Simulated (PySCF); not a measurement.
# Bromine monofluoride (BrF): electronic excitations at several levels of theory

Aim: compute the electronic excitations of Bromine monofluoride (BrF) (`FBr`) at several levels, and see how far they spread and what each costs.

Programs: PySCF 2.14.0, with density-fitted response routines of our own. Each step states its level of theory. These are calculated values for one molecule in the gas phase, unless marked as measured. Atoms count from 0, in the outputs and in this text.

**Measured values to compare with.**

NIST CCCBDB Release 22 (SRD 101), experimental dipoles reports, for the gas: dipole moment 1.422 D.

The runs below are set against these values where they give the same quantity.

**1. Starting geometry**

2 atoms, charge 0, multiplicity 1; geometry from: MMFF94s.

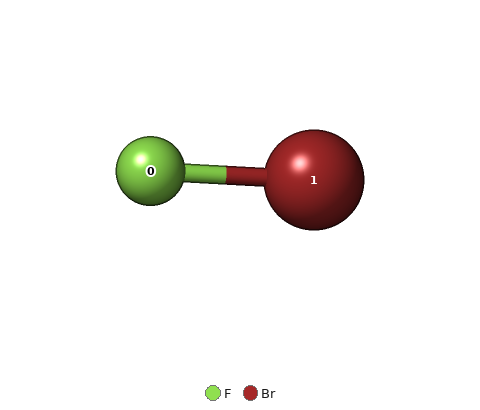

The starting geometry (fluorine green, bromine red), atoms numbered.

**2. Relaxing the molecule at PBE0-D3(BJ)/def2-SVP**

What the job is given:

```
{"job": {"xc": "PBE0", "basis": "def2-SVP", "d3": "d3bj", "grid": 1, "kind": "geom"}, "charge": 0, "multiplicity": 1}
F      0.878286     0.000000     0.000000
Br    -0.878286     0.000000     0.000000
```

On the command line:

```console
> OMP_NUM_THREADS=1 python probes_run.py task.json out
```

One launch serves the whole session: the jobs run in the order shown.

The program printed:

```text
step   0  E = -2673.14004144  max force = 0.008196
step   1  E = -2673.14016049  max force = 0.000335
step   2  E = -2673.14016081  max force = 0.000027
optimisation converged
```

Run time: 1.6 s. Hardware: 1 thread, shared host.

Relaxation path:

```csv
step,energy from step 0 (eV),largest force component (eV/Å)
0,0.0000,0.4215
1,-0.0032,0.0172
2,-0.0032,0.0014
```

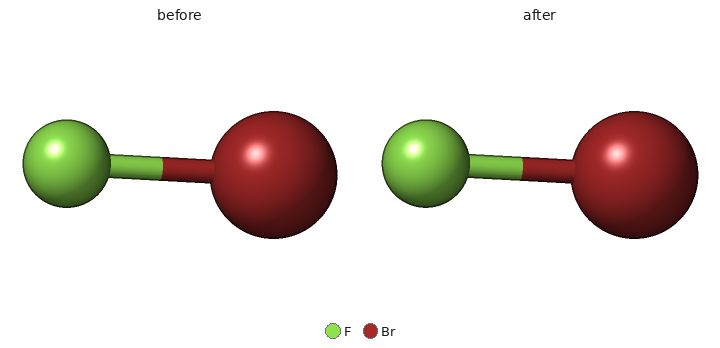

The geometry before (left) and after (right).

The bond:

```csv
bond,before (Å),after (Å),change (Å)
F0–Br1,1.757,1.772,+0.015
```

The final coordinates are the input of the step that follows.

```csv
at the end point,value
point group (found at 0.08 Å tolerance),C∞v
"rotational constants (GHz, main isotopes)","10.515, 10.515"
dipole moment (D),1.58
```

**3. Excited states and response: PBE0/aug-cc-pVDZ**

What the job is given:

```
{"job": {"kind": "uv", "xc": "PBE0", "basis": "aug-cc-pVDZ"}, "charge": 0, "multiplicity": 1}
F      0.885855     0.000000     0.000000
Br    -0.885855    -0.000000    -0.000000
```

Method: TDDFT PBE0/aug-cc-pVDZ, vertical, gas phase, core orbitals frozen in the response.

The program printed:

```text
coarse grid: 12632 points
cycle   1  E = -2673.5015008078  dE = -9.125e-01  |g| = 3.700e-01  |ddm| = 2.087e+00
cycle   2  E = -2673.4293135225  dE =  7.219e-02  |g| = 7.277e-01  |ddm| = 1.245e+00
cycle   3  E = -2673.5276764054  dE = -9.836e-02  |g| = 5.304e-02  |ddm| = 7.932e-01
cycle   4  E = -2673.5281901016  dE = -5.137e-04  |g| = 1.068e-02  |ddm| = 8.571e-02
cycle   5  E = -2673.5282163976  dE = -2.630e-05  |g| = 1.516e-03  |ddm| = 2.010e-02
cycle   6  E = -2673.5282170940  dE = -6.964e-07  |g| = 2.629e-04  |ddm| = 2.566e-03
final grid: 24680 points
cycle   7  E = -2673.5281247928  dE =  2.510e-08  |g| = 4.555e-04  |ddm| = 9.506e-04
cycle   8  E = -2673.5281246710  dE =  1.217e-07  |g| = 9.289e-04  |ddm| = 1.512e-03
cycle   9  E = -2673.5281248380  dE = -1.670e-07  |g| = 3.686e-05  |ddm| = 9.506e-04
cycle  10  E = -2673.5281248385  dE = -4.225e-10  |g| = 2.111e-06  |ddm| = 6.024e-05
converged SCF energy = -2673.5281248385

Static polarisability (au): isotropic 22.516, principal 20.026 20.026 27.497

Singlet excitations
state   eV       nm        f      main configurations
  1   3.3628    368.7   0.00001   H-1->L 0.99
  2   3.3628    368.7   0.00001   H->L 0.99
  3   7.2022    172.1   0.00382   H-3->L 0.99
  4   7.2022    172.1   0.00382   H-2->L 0.99
  5   8.6522    143.3   0.12697   H->L+1 0.99
  6   8.6522    143.3   0.12697   H-1->L+1 0.99
  7   9.5271    130.1   0.00000   H-1->L+2 0.47, H->L+3 0.47
  8   9.5271    130.1   0.00000   H-1->L+3 0.47, H->L+2 0.47
  9   9.5963    129.2   0.00000   H->L+3 0.44, H-1->L+2 0.44
 10   9.6995    127.8   0.00102   H-1->L+4 0.92

Triplet excitations (Tamm-Dancoff, eV): 2.3595 2.3595 6.2866 6.2866
```

Wall time 1.3 s (1 thread, shared host).

The orbitals next to the gap, with their largest atomic shares:

```csv
orbital,eV,atoms
HOMO−3,-13.21,"F0 84 %, Br1 16 %"
HOMO−2,-13.21,"F0 84 %, Br1 16 %"
HOMO−1,-8.97,"Br1 85 %, F0 15 %"
HOMO,-8.97,"Br1 85 %, F0 15 %"
LUMO,-3.65,"Br1 73 %, F0 27 %"
LUMO+1,1.12,"Br1 93 %, F0 7 %"
LUMO+2,1.86,Br1 97 %
```

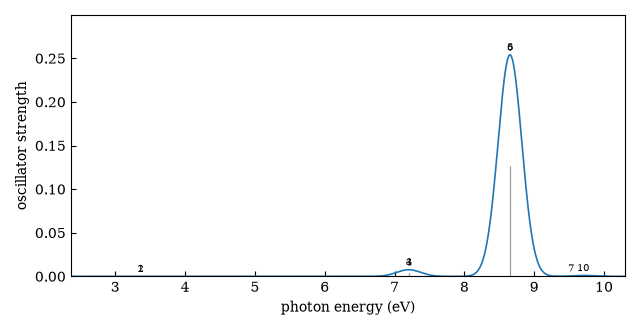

Absorption spectrum from the 10 singlet states computed; above the last one it falls off for lack of states. Lines are broadened to a width of 0.40 eV (Gaussian).

Ground-state properties from the same run:

```csv
property,computed,measured
dipole moment (D),1.35,1.42
polarisability (Å³),3.34,–
HOMO–LUMO gap (eV),5.32,–
−ε(HOMO) (eV),8.97,–
```

Measured: gas; NIST CCCBDB Release 22 (SRD 101), experimental dipoles.

**4. Ultraviolet spectrum: PBE0/aug-cc-pVTZ**

What the job is given:

```
{"job": {"kind": "uv", "xc": "PBE0", "basis": "aug-cc-pVTZ"}, "charge": 0, "multiplicity": 1}
F      0.885855     0.000000     0.000000
Br    -0.885855    -0.000000    -0.000000
```

Method: TDDFT PBE0/aug-cc-pVTZ, vertical, gas phase, core orbitals frozen in the response.

The program printed:

```text
coarse grid: 12632 points
cycle   1  E = -2673.5906613959  dE = -9.161e-01  |g| = 4.944e-01  |ddm| = 2.325e+00
cycle   2  E = -2673.4866287930  dE =  1.040e-01  |g| = 9.260e-01  |ddm| = 1.135e+00
cycle   3  E = -2673.6263629436  dE = -1.397e-01  |g| = 1.048e-01  |ddm| = 8.153e-01
cycle   4  E = -2673.6280158866  dE = -1.653e-03  |g| = 1.803e-02  |ddm| = 1.030e-01
cycle   5  E = -2673.6280656127  dE = -4.973e-05  |g| = 2.343e-03  |ddm| = 1.617e-02
cycle   6  E = -2673.6280666498  dE = -1.037e-06  |g| = 6.365e-04  |ddm| = 2.557e-03
final grid: 24680 points
cycle   7  E = -2673.6280988435  dE =  1.575e-07  |g| = 1.223e-03  |ddm| = 1.760e-03
cycle   8  E = -2673.6280980535  dE =  7.900e-07  |g| = 2.504e-03  |ddm| = 3.265e-03
cycle   9  E = -2673.6280991276  dE = -1.074e-06  |g| = 1.088e-04  |ddm| = 2.149e-03
cycle  10  E = -2673.6280991306  dE = -3.005e-09  |g| = 5.868e-06  |ddm| = 1.099e-04
cycle  11  E = -2673.6280991306  dE = -1.501e-11  |g| = 1.594e-06  |ddm| = 6.257e-06
converged SCF energy = -2673.6280991306

Static polarisability (au): isotropic 24.057, principal 21.810 21.810 28.549

Singlet excitations
state   eV       nm        f      main configurations
  1   3.3764    367.2   0.00001   H->L 0.97
  2   3.3764    367.2   0.00001   H-1->L 0.97
  3   7.2645    170.7   0.00318   H-3->L 0.93
  4   7.2645    170.7   0.00318   H-2->L 0.93
  5   8.1733    151.7   0.10122   H->L+1 0.99
  6   8.1733    151.7   0.10122   H-1->L+1 0.99
  7   9.2177    134.5   0.00000   H->L+2 0.29, H-1->L+3 0.29, H-1->L+2 0.21
  8   9.2177    134.5   0.00000   H->L+3 0.29, H-1->L+2 0.29, H->L+2 0.21
  9   9.2831    133.6   0.00000   H-1->L+3 0.44, H->L+2 0.44
 10   9.4162    131.7   0.00156   H-1->L+4 0.78, H->L+4 0.21

Triplet excitations (Tamm-Dancoff, eV): 2.3763 2.3763 6.3518 6.3518
```

Run time: 2.6 s. Hardware: 1 thread, shared host.

This run: HOMO -8.95 eV, LUMO -3.59 eV; lowest singlet 3.38 eV.

**5. Ultraviolet spectrum: PBE0/def2-TZVPD**

What the job is given:

```
{"job": {"kind": "uv", "xc": "PBE0", "basis": "def2-TZVPD"}, "charge": 0, "multiplicity": 1}
F      0.885855     0.000000     0.000000
Br    -0.885855    -0.000000    -0.000000
```

With the program's defaults for keys left out, this is: TDDFT PBE0/def2-TZVPD, vertical, gas phase, core orbitals frozen in the response.

The program printed:

```text
coarse grid: 12632 points
cycle   1  E = -2673.5462403974  dE = -9.259e-01  |g| = 5.442e-01  |ddm| = 1.377e+00
cycle   2  E = -2673.4354769286  dE =  1.108e-01  |g| = 9.725e-01  |ddm| = 7.118e-01
cycle   3  E = -2673.5836707167  dE = -1.482e-01  |g| = 1.385e-01  |ddm| = 4.943e-01
cycle   4  E = -2673.5865422958  dE = -2.872e-03  |g| = 1.953e-02  |ddm| = 7.281e-02
cycle   5  E = -2673.5865912203  dE = -4.892e-05  |g| = 2.457e-03  |ddm| = 1.120e-02
cycle   6  E = -2673.5865922074  dE = -9.872e-07  |g| = 5.161e-04  |ddm| = 1.930e-03
final grid: 24680 points
cycle   7  E = -2673.5865898644  dE =  9.894e-08  |g| = 9.981e-04  |ddm| = 8.630e-04
cycle   8  E = -2673.5865893309  dE =  5.336e-07  |g| = 2.045e-03  |ddm| = 1.490e-03
cycle   9  E = -2673.5865900545  dE = -7.236e-07  |g| = 8.913e-05  |ddm| = 9.418e-04
cycle  10  E = -2673.5865900564  dE = -1.913e-09  |g| = 5.582e-06  |ddm| = 6.649e-05
cycle  11  E = -2673.5865900564  dE = -6.821e-12  |g| = 1.439e-06  |ddm| = 4.319e-06
converged SCF energy = -2673.5865900564

Static polarisability (au): isotropic 24.354, principal 22.159 22.159 28.744

Singlet excitations
state   eV       nm        f      main configurations
  1   3.3750    367.4   0.00001   H->L 0.98
  2   3.3750    367.4   0.00001   H-1->L 0.98
  3   7.2468    171.1   0.00307   H-2->L 0.98
  4   7.2468    171.1   0.00307   H-3->L 0.98
  5   8.3668    148.2   0.10734   H-1->L+1 0.93
  6   8.3668    148.2   0.10734   H->L+1 0.93
  7   9.0248    137.4   0.00000   H-1->L+3 0.46, H->L+2 0.46
  8   9.0248    137.4   0.00000   H-1->L+2 0.46, H->L+3 0.46
  9   9.0875    136.4   0.00000   H->L+2 0.46, H-1->L+3 0.46
 10   9.2027    134.7   0.05915   H->L+3 0.44, H-1->L+2 0.44

Triplet excitations (Tamm-Dancoff, eV): 2.3748 2.3748 6.3295 6.3295
```

Wall time 2.3 s (1 thread, shared host).

This run: HOMO -8.95 eV, LUMO -3.60 eV; lowest singlet 3.38 eV.

**6. Side by side: electronic excitations**

Excitations and ground-state properties, with basis size and wall time:

```csv
run,lowest singlet (eV),brightest (eV),f,gap (eV),α (Å³),μ (D),functions,time
PBE0/aug-cc-pVDZ,3.36,8.65,0.127,5.32,3.34,1.35,59,1.3 s
PBE0/aug-cc-pVTZ,3.38,8.17,0.101,5.36,3.56,1.34,105,2.6 s
PBE0/def2-TZVPD,3.38,8.37,0.107,5.36,3.61,1.35,97,2.3 s
```

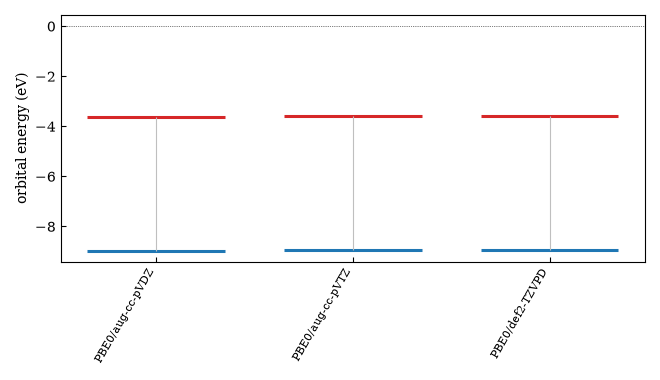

HOMO (blue) and LUMO (red) run by run.

Measured dipole: 1.42 D (gas; NIST CCCBDB Release 22 (SRD 101), experimental dipoles).

**7. Results**

```
                                quantity                        value
                             point group                          C∞v
    rotational constants (main isotopes)             10.51, 10.51 GHz
       lowest singlet (PBE0/aug-cc-pVDZ)  3.36 eV (369 nm), f = 0.000
brightest single state of those computed  state 5, 8.65 eV, f = 0.127
                          lowest triplet                      2.36 eV
             range of the lowest singlet              3.36 to 3.38 eV
```

Single values in the summary come from the first run of each kind that ended normally (PBE0/aug-cc-pVDZ), which need not be the best level. Relaxing lowered the energy by 0.003 eV in 2 steps; the close pair that moved most is F0–Br1, from 1.757 to 1.772 Å. The first singlet state (HOMO−1→LUMO 0.99) lies at 3.36 eV and is dark; of the 10 states computed, the strongest absorption comes from states 5 to 6 together at 8.65 eV. The lowest triplet lies 1.00 eV below the lowest singlet (triplets in Tamm-Dancoff, singlets in full TDDFT). The dipole moment, 1.35 D, compares with 1.42 D measured. The lowest singlet runs from 3.36 eV (PBE0/aug-cc-pVDZ) to 3.38 eV (PBE0/aug-cc-pVTZ), while the orbital gap spans 5.32 to 5.36 eV. The lowest state need not be the same one in every run.
